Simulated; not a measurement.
# CHB (singlet): trial inputs and their diagnosis at distance B1–C2 = 1.247 Å

2 inputs are run for CHB (singlet) as typed; the log has to tell whether the result can be used and what must change.

Computed with an electronic-structure code, Gaussian basis. Level: the settings change from run to run.

20 further runs of the same task are left out: 17 that didn't finish, 3 set aside as unsound or not needed.

## (1) The system

The geometry derives from a PBE0/def2-TZVP stationary point (not a proven minimum). One bond is set to the value named and the two fragments are kept rigid.

3 atoms, charge 0, spin multiplicity 1.

Atoms are counted from 1 here; the program's logs count them from 0.

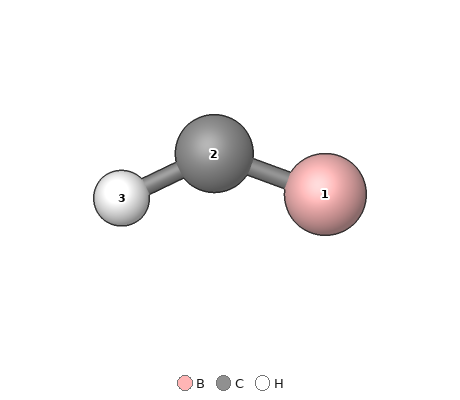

The structure; boron pink, carbon grey, hydrogen white; atoms are numbered from 1 in the order of the file.

Geometry (Å):

```xyz
3

B     0.00000    0.07339    0.71014
C     0.00000   -0.11180   -0.52304
H     0.00000    0.54510   -1.38425
```

## (2) Attempt 1

in.yaml reads:

```yaml
crystal:
  periodic: [false, false, false]
  atoms:
    - {symbol: B, position_ang: [0.000000, 0.073386, 0.710136]}
    - {symbol: C, position_ang: [0.000000, -0.111801, -0.523037]}
    - {symbol: H, position_ang: [0.000000, 0.545105, -1.384254]}
basis:
  gaussian: {orbitals: pcseg-2, point_charges: [{charge: -0.50, position_ang: [2.669, -0.069, 0.929]}]}
magnetization: {spin_polarized: false}
correlation: {method: fic_mrcisd_q, electrons: outside_noble_gas}
scf: {lower_state_search: off}
```

Run with:

```
$ dft run in.yaml --threads 1 --pin off --events-out ev --progress --plain --max-ram 2393MiB
```

What it wrote:

```text
Error: this correlation method needs an active space: name one as the reference
```

Run time: 0.03 s. Hardware: 1 thread of Arm Neoverse V1, shared host.

**Diagnosis.** The run was refused. This method needs an active space and has none. To mend it, add an active_space block.

## (3) Attempt 2

in.yaml reads:

```yaml
crystal:
  periodic: [false, false, false]
  atoms:
    - {symbol: B, position_ang: [0.000000, 0.073386, 0.710136]}
    - {symbol: C, position_ang: [0.000000, -0.111801, -0.523037]}
    - {symbol: H, position_ang: [0.000000, 0.545105, -1.384254]}
basis:
  gaussian: {orbitals: def2-mTZVP}
magnetization: {spin_polarized: false}
correlation: {method: mp2, frozen_orbitals: {B: 20}}
accuracy: high
output: {forces: true}
```

The command is unchanged.

What it wrote:

```text
Functional definition: HF
  name "HF"
  cite "Fock, Z. Phys. 61, 126 (1930) doi:10.1007/BF01340294"
  parent pbe
  exchange = exact_x
  correlation = 0
Error: "frozen_orbitals" has no count for C
```

Wall time 0.06 s (1 thread of Arm Neoverse V1, shared host).

What is wrong: The run was refused. The frozen-orbital counts are incomplete or too large. To mend it, leave frozen_orbitals out, or give each element a count that its core has.

## (4) How the runs ended

| attempt | level | ended | cause | time |
| --- | --- | --- | --- | --- |
| 1 | 'fic_mrcisd_q'/pcseg-2 | refused | this method needs an active space and has none | 0.03 s |
| 2 | MP2 on RHF/def2-mTZVP | refused | the frozen-orbital counts are incomplete or too large | 0.06 s |

2 refused.
